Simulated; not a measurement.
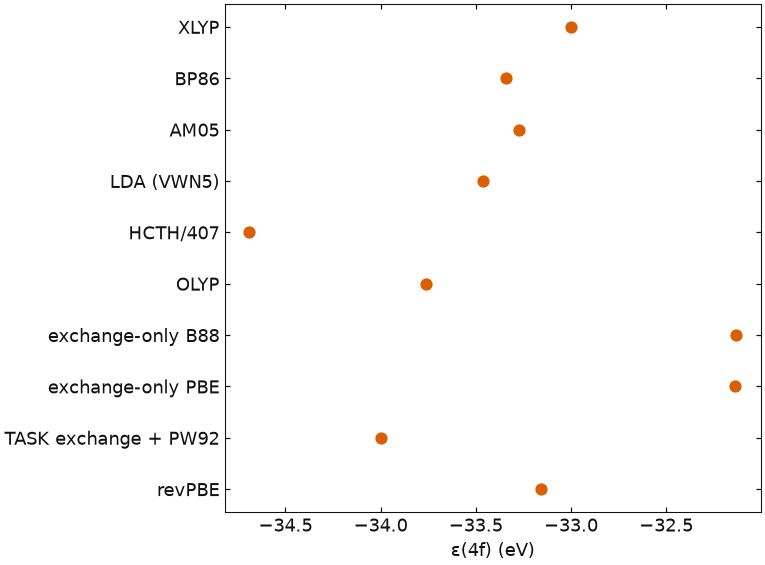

A free W atom; electrons: [Xe] 4f14 5d4 6s2. All runs are scalar-relativistic and spherical, computed with the in-house radial solver. The plot shows the eigenvalue (eV) of the 4f orbital by 10 methods.

Rank the methods.

The deepest is HCTH/407 (−34.69) and the shallowest exchange-only B88 (−32.13), a spread of 2.56 eV. In order (eV): HCTH/407 (−34.69), TASK exchange + PW92 (−34.00), OLYP (−33.76), LDA (VWN5) (−33.46), BP86 (−33.34), AM05 (−33.28), revPBE (−33.16), XLYP (−33.00), exchange-only PBE (−32.14), exchange-only B88 (−32.13).

Run times: 10 timed runs behind this took 0.15 to 0.17 s of wall time each (median 0.16 s), on one thread of Arm Neoverse V2. The hosts were shared with other jobs.
